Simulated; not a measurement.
**ZnSe (Stilleite): elastic constants**

Aim: for ZnSe (Stilleite), get the elastic tensor.

Method: DFT PBE, scalar-relativistic, plane waves, PAW.

2 further runs of the same task are left out: 2 set aside as unsound or not needed.

### Step 1. The starting structure

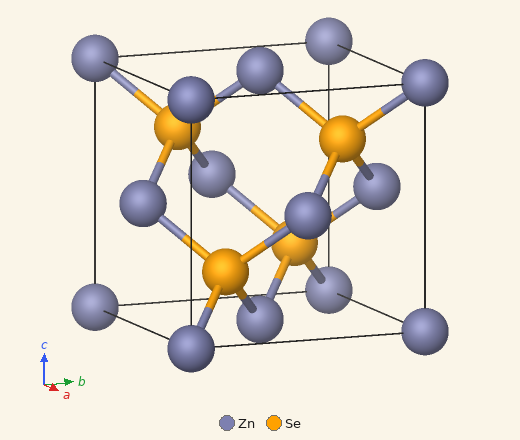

Start, viewed slightly off an axis; zinc blue, selenium orange. Atoms on the faces are drawn again on the opposite ones. The cell drawn here is the conventional one.

Coordinates:

```xyz
2
Lattice="0.0000 2.8663 2.8663 2.8663 0.0000 2.8663 2.8663 2.8663 0.0000" Properties=species:S:1:pos:R:3 pbc="T T T"
Zn    0.0000    0.0000    0.0000
Se    1.4332    1.4332    1.4332
```

It is the result of an earlier relaxation at this level (volume 23.55 Å³/atom; gap on the mesh: 1.15 eV).

### Step 2. Strained cells: the elastic tensor

input.yaml

```yaml
crystal:
  lattice:
    - [0.0, 2.8663043616, 2.8663043616]
    - [2.8663043616, 0.0, 2.8663043616]
    - [2.8663043616, 2.8663043616, 0.0]
  atoms:
    - { symbol: Zn, position: [0.0, 0.0, 0.0] }
    - { symbol: Se, position: [0.25, 0.25, 0.25] }
basis:
  ecutwfc: 420
kpoints:
  mp_grid: { grid: [8, 8, 8] }
hamiltonian:
  xc: pbe
scf:
  occupations: { method: fixed }
output:
  forces: true
  stress: true
  eigenvalues: true
  polarization: {}
elastic:
  mode: relaxed_ion
  stencil: two_point
```

Command:

```sh
$ dft run input.yaml --threads 1 --pin off --max-ram 2560MiB --backend cpu --events-out ev --progress --plain --runs-dir out
```

Log:

```text
Warning: RAYON_NUM_THREADS=1 ignored (pool sized by the plan → 1); use --threads N
Engine: dft, x86_64-unknown-linux-gnu
Pseudopotentials: kind: paw
Pseudopotential: Zn, paw, valence charge 12, recommended cutoff 420 eV (normal), Zn.paw
Pseudopotential: Se, paw, valence charge 16, recommended cutoff 420 eV (normal), Se.paw
Functional definition: PBE
  parameter kappa = 0.804
  parameter beta = 0.06672455060314922
  exchange = pbe_x(kappa = kappa, mu = beta*pi^2/3)
  correlation = pbe_c(beta = beta)
Crystal: 2 atoms, lattice volume = 47.097 Å³
Basis set: ecut = 420 eV, 941 PW (Γ), exchange–correlation on 60×60×60 points (8 copies of the dense FFT grid, shifted against one another)
Bands: 18, of which v1, the nominal top of the filled ones, is band 14 counted from 1 (13 counted from 0)
Symmetry: 24 space group operations
Space group: F-43m (ITA 216), of the structure as read, at distance tolerance 3.6e-5 Å
k-points: 29 of 512 (time reversal used)
Non-local potential: Zn, projectors of the file, l = 0: 2, l = 1: 2, l = 2: 3, l = 3: 1
Non-local potential: Se, projectors of the file, l = 0: 2, l = 1: 2, l = 2: 3, l = 3: 1
PAW form: soft (Blöchl's): semilocal exchange-correlation on the pseudo side does not see the compensation charge
PAW one-centre angular grid: Zn, 590 points (default); XC on 64 Gauss nodes
PAW one-centre angular grid: Se, 590 points (default); XC on 64 Gauss nodes
Initial density: superposition of atomic densities (neutral atoms: chi_scale 0, normalization atom), corrected by the library's trained network
Initial wavefunctions: pseudopotential atomic-orbital guess
Functional: x = pbe(κ = 0.804, μ = 0.2195149727645171), c = pbe(β = 0.06672455060314922)
SCF iter   1: F=—  HF=-8789.536568 eV  |F-HF|=—  |Δ(HF+E_count)|=         —  Δρ=7.96e-4  dr2=4.98e-4  ethr=1.77e-3  ⟨swp⟩=5.0  Hψ=2374  notcnv=0  defer=51
preconditioner: auto → none  [insulator: Δε(μ)=1.145 eV  Ē_g=11.753 eV  n_scr=14 (ndim 8)  ℏωp=23.0 eV  f_vac=0.132  ε∞_Penn≈4.8]
SCF iter   2: F=—  HF=-8789.536327 eV  |F-HF|=—  |Δ(HF+E_count)|=   2.41e-4  Δρ=4.00e-4  dr2=3.91e-5  ethr=1.78e-6  ⟨swp⟩=2.1  Hψ=994  notcnv=0  defer=53
SCF iter   3: F=—  HF=-8789.536348 eV  |F-HF|=—  |Δ(HF+E_count)|=   2.07e-5  Δρ=1.83e-4  dr2=1.06e-5  ethr=1.40e-7  ⟨swp⟩=2.0  Hψ=765  notcnv=0  defer=34
SCF iter   4: F=—  HF=-8789.536351 eV  |F-HF|=—  |Δ(HF+E_count)|=   3.46e-6  Δρ=7.77e-5  dr2=1.28e-6  ethr=3.78e-8  ⟨swp⟩=2.0  Hψ=754  notcnv=0
SCF iter   5: F=—  HF=-8789.536356 eV  |F-HF|=—  |Δ(HF+E_count)|=   5.02e-6  Δρ=8.19e-6  dr2=2.54e-8  ethr=4.55e-9  ⟨swp⟩=2.0  Hψ=783  notcnv=0
SCF iter   6: F=—  HF=-8789.536356 eV  |F-HF|=—  |Δ(HF+E_count)|=   9.41e-8  Δρ=2.64e-6  dr2=2.39e-9  ethr=9.08e-11  ⟨swp⟩=2.0  Hψ=785  notcnv=0
SCF iter   7: F=—  HF=-8789.536356 eV  |F-HF|=—  |Δ(HF+E_count)|=   3.45e-9  Δρ=4.82e-7  dr2=8.42e-11  ethr=8.52e-12  ⟨swp⟩=2.0  Hψ=821  notcnv=0
SCF iter   8: F=—  HF=-8789.536356 eV  |F-HF|=—  |Δ(HF+E_count)|=  1.38e-10  Δρ=1.04e-7  dr2=4.57e-12  ethr=3.01e-13 (applied; sched 1.00e-12)  ⟨swp⟩=2.0  Hψ=928  notcnv=0
SCF iter   9: F=-8789.536356 eV  HF=-8789.536356 eV  |F-HF|=1.82e-12  |Δ(HF+E_count)|=  5.46e-12  Δρ=1.47e-8  dr2=9.77e-14  ethr=1.00e-12  ⟨swp⟩=5.0  Hψ=2798  notcnv=0
SCF 1 converged in 9 iterations: F = -8789.536356 eV  dr2 = 9.77e-14
Crystal: 2 atoms, lattice volume = 47.003 Å³
Symmetry: 8 space group operations
k-points: 59 of 512 (time reversal used)
Initial density: handed on by an earlier stage of this run
Initial wavefunctions: pseudopotential atomic-orbital guess (no wavefunctions were taken with the density)
iter 1 solved again at ethr=1.46e-5 eV; its pass at ethr=3.10e-3 eV (dr2=4.09e-3 eV) is discarded
SCF iter   1: F=—  HF=-8789.538128 eV  |F-HF|=—  |Δ(HF+E_count)|=         —  Δρ=5.16e-3  dr2=4.22e-3  ethr=1.46e-5  ⟨swp⟩=1.9  Hψ=6805  notcnv=0  defer=116
preconditioner: auto → none  [insulator: Δε(μ)=1.141 eV  Ē_g=11.707 eV  n_scr=14 (ndim 8)  ℏωp=23.0 eV  f_vac=0.129  ε∞_Penn≈4.9]
SCF iter   2: F=—  HF=-8789.536654 eV  |F-HF|=—  |Δ(HF+E_count)|=   1.47e-3  Δρ=1.92e-3  dr2=5.65e-4  ethr=1.46e-5  ⟨swp⟩=2.0  Hψ=1681  notcnv=0  defer=113
SCF iter   3: F=—  HF=-8789.536374 eV  |F-HF|=—  |Δ(HF+E_count)|=   2.80e-4  Δρ=1.24e-3  dr2=1.93e-4  ethr=2.02e-6  ⟨swp⟩=2.0  Hψ=1655  notcnv=0  defer=116
SCF iter   4: F=—  HF=-8789.536315 eV  |F-HF|=—  |Δ(HF+E_count)|=   5.90e-5  Δρ=4.27e-4  dr2=2.13e-5  ethr=6.89e-7  ⟨swp⟩=2.1  Hψ=1642  notcnv=0  defer=91
SCF iter   5: F=—  HF=-8789.536308 eV  |F-HF|=—  |Δ(HF+E_count)|=   6.51e-6  Δρ=1.19e-4  dr2=1.24e-6  ethr=7.60e-8  ⟨swp⟩=2.4  Hψ=1881  notcnv=0  defer=18
SCF iter   6: F=—  HF=-8789.536309 eV  |F-HF|=—  |Δ(HF+E_count)|=   9.78e-7  Δρ=1.95e-5  dr2=4.15e-8  ethr=4.44e-9  ⟨swp⟩=2.6  Hψ=1988  notcnv=0
SCF iter   7: F=—  HF=-8789.536309 eV  |F-HF|=—  |Δ(HF+E_count)|=   3.86e-8  Δρ=1.97e-6  dr2=5.74e-10  ethr=1.48e-10  ⟨swp⟩=2.0  Hψ=1802  notcnv=0
SCF iter   8: F=—  HF=-8789.536309 eV  |F-HF|=—  |Δ(HF+E_count)|=  3.15e-10  Δρ=1.76e-7  dr2=7.52e-12  ethr=2.05e-12  ⟨swp⟩=2.0  Hψ=1850  notcnv=0
SCF iter   9: F=—  HF=-8789.536309 eV  |F-HF|=—  |Δ(HF+E_count)|=  1.82e-12  Δρ=1.04e-8  dr2=3.47e-14  ethr=1.00e-12  ⟨swp⟩=3.8  Hψ=4890  notcnv=0
SCF iter  10: F=-8789.536309 eV  HF=-8789.536309 eV  |F-HF|=0.00e0  |Δ(HF+E_count)|=  1.82e-12  Δρ=8.68e-10  dr2=3.26e-16  ethr=1.00e-12  ⟨swp⟩=4.1  Hψ=3750  notcnv=0
SCF 2 converged in 10 iterations: F = -8789.536309 eV  dr2 = 3.26e-16
NSCF: frozen V_eff on 62 k-points
Crystal: 2 atoms, lattice volume = 47.192 Å³
iter 1 solved again at ethr=1.55e-5 eV; its pass at ethr=3.10e-3 eV (dr2=4.33e-3 eV) is discarded
SCF iter   1: F=—  HF=-8789.538128 eV  |F-HF|=—  |Δ(HF+E_count)|=         —  Δρ=5.12e-3  dr2=4.17e-3  ethr=1.55e-5  ⟨swp⟩=1.7  Hψ=6426  notcnv=0  defer=116
preconditioner: auto → none  [insulator: Δε(μ)=1.157 eV  Ē_g=11.789 eV  n_scr=14 (ndim 8)  ℏωp=22.9 eV  f_vac=0.129  ε∞_Penn≈4.8]
SCF iter   2: F=—  HF=-8789.536653 eV  |F-HF|=—  |Δ(HF+E_count)|=   1.48e-3  Δρ=1.91e-3  dr2=5.50e-4  ethr=1.49e-5  ⟨swp⟩=2.0  Hψ=1671  notcnv=0  defer=113
SCF iter   3: F=—  HF=-8789.536382 eV  |F-HF|=—  |Δ(HF+E_count)|=   2.71e-4  Δρ=1.23e-3  dr2=1.92e-4  ethr=1.96e-6  ⟨swp⟩=2.0  Hψ=1659  notcnv=0  defer=116
SCF iter   4: F=—  HF=-8789.536320 eV  |F-HF|=—  |Δ(HF+E_count)|=   6.14e-5  Δρ=3.80e-4  dr2=1.64e-5  ethr=6.84e-7  ⟨swp⟩=2.1  Hψ=1661  notcnv=0  defer=98
SCF iter   5: F=—  HF=-8789.536316 eV  |F-HF|=—  |Δ(HF+E_count)|=   4.30e-6  Δρ=1.05e-4  dr2=1.07e-6  ethr=5.87e-8  ⟨swp⟩=2.4  Hψ=1877  notcnv=0  defer=7
SCF iter   6: F=—  HF=-8789.536317 eV  |F-HF|=—  |Δ(HF+E_count)|=   8.10e-7  Δρ=1.69e-5  dr2=3.48e-8  ethr=3.83e-9  ⟨swp⟩=2.6  Hψ=1956  notcnv=0
SCF iter   7: F=—  HF=-8789.536317 eV  |F-HF|=—  |Δ(HF+E_count)|=   3.48e-8  Δρ=1.66e-6  dr2=4.37e-10  ethr=1.24e-10  ⟨swp⟩=2.0  Hψ=1690  notcnv=0
SCF iter   8: F=—  HF=-8789.536317 eV  |F-HF|=—  |Δ(HF+E_count)|=  2.42e-10  Δρ=1.73e-7  dr2=6.86e-12  ethr=1.56e-12  ⟨swp⟩=2.0  Hψ=1855  notcnv=0
SCF iter   9: F=-8789.536317 eV  HF=-8789.536317 eV  |F-HF|=1.82e-12  |Δ(HF+E_count)|=  1.82e-12  Δρ=7.40e-9  dr2=1.93e-14  ethr=1.00e-12  ⟨swp⟩=3.8  Hψ=4743  notcnv=0
SCF 3 converged in 9 iterations: F = -8789.536317 eV  dr2 = 1.93e-14
NSCF: frozen V_eff on 62 k-points
Symmetry: 4 space group operations
k-points: 95 of 512 (time reversal used)
iter 1 solved again at ethr=4.31e-6 eV; its pass at ethr=3.10e-3 eV (dr2=1.21e-3 eV) is discarded
SCF iter   1: F=—  HF=-8789.536869 eV  |F-HF|=—  |Δ(HF+E_count)|=         —  Δρ=2.63e-3  dr2=1.20e-3  ethr=4.31e-6  ⟨swp⟩=1.9  Hψ=10683  notcnv=0  defer=190
preconditioner: auto → none  [insulator: Δε(μ)=1.142 eV  Ē_g=11.748 eV  n_scr=14 (ndim 8)  ℏωp=23.0 eV  f_vac=0.129  ε∞_Penn≈4.8]
SCF iter   2: F=—  HF=-8789.536388 eV  |F-HF|=—  |Δ(HF+E_count)|=   4.82e-4  Δρ=1.15e-3  dr2=1.59e-4  ethr=4.29e-6  ⟨swp⟩=2.0  Hψ=2755  notcnv=0  defer=190
SCF iter   3: F=—  HF=-8789.536334 eV  |F-HF|=—  |Δ(HF+E_count)|=   5.40e-5  Δρ=1.56e-4  dr2=2.00e-6  ethr=5.68e-7  ⟨swp⟩=2.0  Hψ=2744  notcnv=0  defer=136
SCF iter   4: F=—  HF=-8789.536333 eV  |F-HF|=—  |Δ(HF+E_count)|=   9.30e-8  Δρ=3.27e-5  dr2=1.14e-7  ethr=7.13e-9  ⟨swp⟩=2.0  Hψ=2711  notcnv=0
SCF iter   5: F=—  HF=-8789.536334 eV  |F-HF|=—  |Δ(HF+E_count)|=   2.08e-7  Δρ=6.05e-6  dr2=1.17e-8  ethr=4.06e-10  ⟨swp⟩=2.0  Hψ=2711  notcnv=0
SCF iter   6: F=—  HF=-8789.536334 eV  |F-HF|=—  |Δ(HF+E_count)|=   1.46e-9  Δρ=4.26e-6  dr2=5.48e-9  ethr=4.18e-11  ⟨swp⟩=2.0  Hψ=2557  notcnv=0
SCF iter   7: F=—  HF=-8789.536334 eV  |F-HF|=—  |Δ(HF+E_count)|=   2.61e-9  Δρ=6.94e-7  dr2=8.98e-11  ethr=1.96e-11  ⟨swp⟩=2.0  Hψ=2467  notcnv=0
SCF iter   8: F=—  HF=-8789.536334 eV  |F-HF|=—  |Δ(HF+E_count)|=  4.55e-11  Δρ=1.09e-7  dr2=2.12e-12  ethr=3.21e-13 (applied; sched 1.00e-12)  ⟨swp⟩=2.0  Hψ=2302  notcnv=0
SCF iter   9: F=-8789.536334 eV  HF=-8789.536334 eV  |F-HF|=0.00e0  |Δ(HF+E_count)|=  1.82e-12  Δρ=1.18e-8  dr2=2.22e-14  ethr=1.00e-12  ⟨swp⟩=3.3  Hψ=7341  notcnv=0
SCF 4 converged in 9 iterations: F = -8789.536334 eV  dr2 = 2.22e-14
relax step   1: F+E_penalty+E_count = -8789.53633369 eV  Δ(F+E_penalty+E_count) = +0.000e0 eV  max|allowed force component| = 9.105e-3 eV/Å  Δτ_max = 0.0000 Å  (9 SCF iters, accepted)
[... 11 lines left out ...]
relax step   2: F+E_penalty+E_count = -8789.53633983 eV  Δ(F+E_penalty+E_count) = -6.142e-6 eV  max|allowed force component| = 4.662e-3 eV/Å  Δτ_max = 0.0004 Å  (7 SCF iters, accepted)
[... 10 lines left out ...]
relax step   3: F+E_penalty+E_count = -8789.53634202 eV  Δ(F+E_penalty+E_count) = -2.182e-6 eV  max|allowed force component| = 4.092e-7 eV/Å  Δτ_max = 0.0005 Å  (8 SCF iters, accepted)
[... 20 lines left out ...]
relax step   1: F+E_penalty+E_count = -8789.53633369 eV  Δ(F+E_penalty+E_count) = +0.000e0 eV  max|allowed force component| = 9.105e-3 eV/Å  Δτ_max = 0.0000 Å  (9 SCF iters, accepted)
[... 9 lines left out ...]
relax step   2: F+E_penalty+E_count = -8789.53633983 eV  Δ(F+E_penalty+E_count) = -6.142e-6 eV  max|allowed force component| = 4.662e-3 eV/Å  Δτ_max = 0.0004 Å  (7 SCF iters, accepted)
[... 9 lines left out ...]
relax step   3: F+E_penalty+E_count = -8789.53634202 eV  Δ(F+E_penalty+E_count) = -2.182e-6 eV  max|allowed force component| = 4.163e-7 eV/Å  Δτ_max = 0.0005 Å  (8 SCF iters, accepted)
iter 1 solved again at ethr=1.00e-12 eV; its pass at ethr=3.10e-3 eV (dr2=1.32e-12 eV) is discarded
SCF iter   1: F=—  HF=-8789.536345 eV  |F-HF|=—  |Δ(HF+E_count)|=         —  Δρ=9.79e-8  dr2=1.34e-12  ethr=1.00e-12  ⟨swp⟩=2.3  Hψ=7885  notcnv=0  defer=3
SCF iter   2: F=—  HF=-8789.536342 eV  |F-HF|=—  |Δ(HF+E_count)|=   2.67e-6  Δρ=1.03e-7  dr2=1.95e-12  ethr=4.78e-15 (applied; sched 1.00e-12)  ⟨swp⟩=3.0  Hψ=3873  notcnv=0  defer=3
SCF iter   3: F=—  HF=-8789.536342 eV  |F-HF|=—  |Δ(HF+E_count)|=  1.82e-12  Δρ=3.93e-8  dr2=2.60e-13  ethr=6.95e-15 (applied; sched 1.00e-12)  ⟨swp⟩=2.0  Hψ=2250  notcnv=0  defer=3
SCF iter   4: F=—  HF=-8789.536342 eV  |F-HF|=—  |Δ(HF+E_count)|=    0.00e0  Δρ=2.93e-8  dr2=1.23e-13  ethr=9.27e-16 (applied; sched 1.00e-12)  ⟨swp⟩=1.7  Hψ=2206  notcnv=0  defer=3
SCF iter   5: F=—  HF=-8789.536342 eV  |F-HF|=—  |Δ(HF+E_count)|=    0.00e0  Δρ=2.19e-8  dr2=6.69e-14  ethr=1.00e-12  ⟨swp⟩=3.7  Hψ=5009  notcnv=0
SCF iter   6: F=-8789.536342 eV  HF=-8789.536342 eV  |F-HF|=1.82e-12  |Δ(HF+E_count)|=    0.00e0  Δρ=9.15e-9  dr2=1.12e-14  ethr=1.00e-12  ⟨swp⟩=3.9  Hψ=5163  notcnv=0
SCF 11 converged in 6 iterations: F = -8789.536342 eV  dr2 = 1.12e-14
NSCF: frozen V_eff on 98 k-points
NSCF: frozen V_eff on 32 k-points
SCF converged after 9 iterations
Free energy (F): -8789.536356 eV
Harris-Foulkes:  -8789.536356 eV  (|F-HF|=1.82e-12)
Internal energy: -8789.536356 eV  (E = F + TS)
E sigma→0 (E₀):  -8789.536356 eV
Fermi energy:    6.318053 eV
--- Per-component energies (eV) ---
  E_band       = -391.722838
  E_kinetic    = 249.337907
  E_local      = -4442.154202  (includes V_loc(G=0)·N_el)
  E_nonlocal   = 18.691654
  E_hartree    = 2055.475693
  E_xc         = -241.029291
  E_vxc        = -149.655235  (∫ρ·V_xc dr)
  E_paw        = -3739.770275  (= ΣΔE_a)
  E_vpaw       = -178.893410  (= ΣTr[D̂ρ^β])
  E_aug_tail   = -0.000934  (compensation charges beyond the density's cutoff)
  E_ewald      = -2690.086907
  E_smearing   = -0.000000  (= −TS)
  E_closure    = 0.000000  (closes the sum)
  Σ components = -8789.536356   (vs F -8789.536356, Δ=0.00e0)
--- Forces (eV/Å), atoms counted from 1 ---
  atom   1  Zn     0.00000000    -0.00000000    -0.00000000
  atom   2  Se    -0.00000000     0.00000000     0.00000000
  max |Σ_I F_I| component: 1.43e-16 eV/Å
--- Stress (GPa, compression-positive) ---
        0.007295      -0.000000      -0.000000
       -0.000000       0.007295       0.000000
        0.000000       0.000000       0.007295
  P = ⅓ Tr σ = 0.0073 GPa (0.073 kbar)
--- Band table (eV; the first three rows and the last of 29) ---
  k-point 0: bands = ["-40.4639", "-40.4639", "-40.4639", "-40.4600", "-40.4600", "-6.7302", "-0.1039", "-0.1039", "-0.1039", "0.2367", "0.2367", "6.3181", "6.3181", "6.3181", "7.4709", "12.1373", "12.1373", "12.1373"]
  k-point 1: bands = ["-40.4639", "-40.4638", "-40.4638", "-40.4600", "-40.4600", "-6.6361", "-0.0951", "-0.0893", "-0.0893", "0.2355", "0.2355", "5.0227", "6.1756", "6.1756", "8.4658", "12.0532", "12.3795", "12.3795"]
  k-point 2: bands = ["-40.4638", "-40.4638", "-40.4638", "-40.4600", "-40.4600", "-6.3927", "-0.0570", "-0.0570", "-0.0368", "0.2369", "0.2369", "3.3599", "5.8697", "5.8697", "8.9759", "12.7470", "12.7470", "12.7871"]
  k-point 28: bands = ["-40.4638", "-40.4638", "-40.4636", "-40.4600", "-40.4599", "-5.7463", "0.0110", "0.0859", "0.2091", "0.2108", "0.5101", "1.7995", "3.6955", "3.8133", "11.7117", "11.8014", "13.2109", "14.0344"]
--- Elastic constants: 2 strain directions × 2 members + reference (group order 24) ---
  dense FFT box of the reference and of every strained cell: 30×30×30
  strains applied: 11, 23; error gains: componentwise 1.00 (the most a stress slope's error grows in a printed constant), spectral 1.73 (1 for all six strains in a standard setting)
  C = ∂σ_k/∂η_j (tension-positive GPa; Voigt order 11 22 33 23 13 12):
        79.804     45.128     45.128     -0.000      0.000      0.000
        45.128     79.804     45.128     -0.000      0.000     -0.000
        45.128     45.128     79.804     -0.000     -0.000      0.000
        -0.000      0.000      0.000     37.106     -0.000     -0.000
        -0.000     -0.000     -0.000      0.000     37.106     -0.000
        -0.000      0.000     -0.000      0.000     -0.000     37.106
  reference stress σ⁰ (GPa):     -0.007     -0.007     -0.007     -0.000      0.000      0.000
  C* (energy form; C + prestress term) asymmetry max|C*_kj − C*_jk| = 7.105e-15 GPa — a small one proves nothing (zero by symmetry where the batch's group is 432, −43m or m−3m); a large one is finite-difference/SCF noise where every solve meets its electron count
  moduli (Voigt/Reuss/Hill, GPa): K = 56.69/56.69/56.69   G = 29.20/25.48/27.34   E = 70.66   ν = 0.292
  mechanically stable: yes (min eigenvalue of sym C = 34.68 GPa)
  e, the proper piezoelectric tensor (elastic.mode: relaxed_ion; C/m²; rows x y z; Voigt order 11 22 33 23 13 12):
      -0.00000    0.00000    0.00000   -0.08586    0.00000    0.00000
       0.00000    0.00000   -0.00000   -0.00000   -0.08586    0.00000
       0.00000   -0.00000   -0.00000   -0.00000    0.00000   -0.08586
  ±, each entry's uncertainty from the finite density of the strings (C/m²), an estimate: the size of the correction for it that the entry includes:
       0.00000    0.00000    0.00000    0.00539    0.00000    0.00000
       0.00000    0.00000    0.00000    0.00000    0.00539    0.00000
       0.00000    0.00000    0.00000    0.00000    0.00000    0.00539
  the group's symmetry takes up to 8.0e-9 C/m² out of the measured responses: error of the strings' finite density and of the mesh across them, as far as it breaks the symmetry (raise kpoints.mp_grid and any string_points); the largest step of a string from the reference is 0.002 rad
  strain η (Voigt 11):  stress-route row diagonal C_11 = 79.80 GPa, energy-path curvature d²(F+E_count+ΔE)/dδ²/Ω₀ = 79.96 GPa
         δ    σ_11 (GPa)             F (eV)   n_scf  n_hpsi   n_pw
    -2.000e-3      -0.1672       -8789.5363093      10   28503    941   relax 0 steps, max|allowed force component| 6.94e-17 eV/Å
     2.000e-3       0.1520       -8789.5363169       9   24101    941   relax 0 steps, max|allowed force component| 6.94e-17 eV/Å
  strain η (Voigt 23):  stress-route row diagonal C_44 = 37.11 GPa, energy-path curvature d²(F+E_count+ΔE)/dδ²/Ω₀ = 37.28 GPa
         δ    σ_23 (GPa)             F (eV)   n_scf  n_hpsi   n_pw
    -2.000e-3      -0.0742       -8789.5363420       6   27289    941   relax 3 steps, max|allowed force component| 4.09e-7 eV/Å
     2.000e-3       0.0742       -8789.5363420       6   27282    941   relax 3 steps, max|allowed force component| 4.16e-7 eV/Å
--- Formal polarisation (Berry phase): one branch of a lattice of values; only differences between neighbouring runs are physical ---
  axis  mesh            electronic          ionic      p = total  spread (rad)  least overlap  resolved gap  δp at fixed H ≤   (phases in cycles; p mod 2; gap in eV; gap and δp judge the states as solved, not the mesh's step, its correction or the SCF's stop)
  b1    8×8×8          -0.50000000     4.00000000     3.50000000      0.231320         0.8278        1.1528           3.9e-6
  b2    8×8×8          -0.50000000     4.00000000     3.50000000      0.231320         0.8278        1.1528           3.9e-6
  b3    8×8×8          -0.50000000     4.00000000     3.50000000      0.231320         0.8278        1.1528           3.9e-6
  quantum along a1:   0.17213548 e/Å² =   275.791440 µC/cm²
  quantum along a2:   0.17213548 e/Å² =   275.791440 µC/cm²
  quantum along a3:   0.17213548 e/Å² =   275.791440 µC/cm²
  P = (  0.42601357,   0.42601357,   0.42601357) e/Å² = (  682.548991,   682.548991,   682.548991) µC/cm²  (mod the quanta)
```

It took 98 s on 1 thread of Intel Xeon Platinum 8259CL at 2.50GHz (Skylake/Cascade Lake), shared host; peak memory 0.59 GiB.

Derived from the tensor and the density, 5.089 g/cm³, with v_l = √((B+4G/3)/ρ), v_t = √(G/ρ), v_m = [(2/v_t³+1/v_l³)/3]^(−1/3) and Θ = (ħ/k_B)·v_m·(6π²n/V)^(1/3):

| quantity | value |
| --- | --- |
| bulk modulus B | 56.7 GPa |
| shear modulus G | 27.3 GPa |
| B/G | 2.07 |
| universal anisotropy index | 0.73 |
| sound speeds v_l, v_t | 4278, 2318 m/s |
| Debye temperature Θ | 269 K |

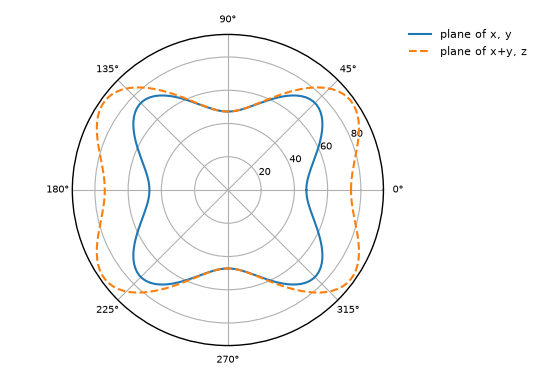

Young's modulus (GPa, as the radius) by direction in planes through the Cartesian axes; the angle runs from the first direction named to the second, and planes that repeat another are left out.

Proper relaxed-ion piezoelectric tensor e (C/m²; columns xx yy zz yz xz xy; signs follow the cell's orientation):

```
x    0.000  0.000  0.000 -0.086  0.000  0.000
y    0.000  0.000  0.000  0.000 -0.086  0.000
z    0.000  0.000  0.000  0.000  0.000 -0.086
```

Strain coefficients d = e·C⁻¹ (pC/N):

```
x    0.00  0.00  0.00 -2.31  0.00  0.00
y    0.00  0.00  0.00  0.00 -2.31  0.00
z    0.00  0.00  0.00  0.00  0.00 -2.31
```

### Step 3. What came out

| quantity | value |
| --- | --- |
| C11, C12, C44 (relaxed-ion) | 80, 45, 37 GPa |
| B, G, E (Hill) (relaxed-ion) | 57, 27, 71 GPa |
| Poisson ratio (relaxed-ion) | 0.29 |
| Debye temperature | 269 K |
| largest piezoelectric component e, in size (relaxed-ion) | 0.09 C/m² |

It is stable against strain: the least eigenvalue of C is 35 GPa. B/G = 2.07 lies over 1.75, which by Pugh's rule of thumb suggests ductile behaviour (a rule drawn from metals; insulators like this are brittle in practice); Young's modulus ranges from about 47 to 91 GPa with direction. Lacking a centre of inversion, it is piezoelectric, with |d| up to 2.3 pC/N.
